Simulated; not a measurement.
# ε₂ of AlN: LDA, r²SCAN and PBE compared

AlN, hexagonal, space group P6₃mc (No. 186), with a = 3.113 Å and c = 4.981 Å. The same cell was run with LDA, r²SCAN and PBE on 9 × 9 × 5 k-points, from independent transitions between the bands. The plot shows ε₂ for a field along the optic axis.

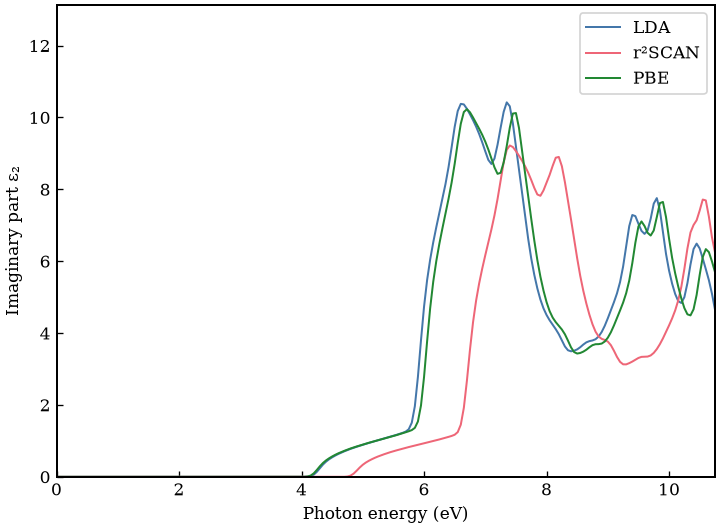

| functional | smallest vertical gap (eV) | ε∞, field along the optic axis |
| --- | --- | --- |
| LDA | 4.24 | 4.85 |
| r²SCAN | 4.86 | 4.29 |
| PBE | 4.21 | 4.77 |

r²SCAN opens the widest vertical gap, 4.86 eV, 0.65 eV more than PBE, and has the lowest ε∞. Moved up by 0.75 eV, the curve of PBE stays within 15 % of the tallest peak from that of r²SCAN. Small bumps can be left over from the k-mesh. Excitons are missing, so measured absorption is stronger near its onset. Local fields are left out. All of these functionals as a rule give too small a gap.

Unless a measurement is named, the values are calculated.

What the underlying runs cost (SCF and optical response, AlN, 4 atoms, k-mesh 8×8×5, dense mesh 9×9×5), all on 4 threads of Intel Xeon Platinum 8375C at 2.90GHz (Ice Lake), shared host:

| level | cutoff | wall time |
| --- | --- | --- |
| PBE | 420 eV | 11 s |
| LDA | 420 eV | 11 s |
| r2SCAN | 500 eV | 14 s |
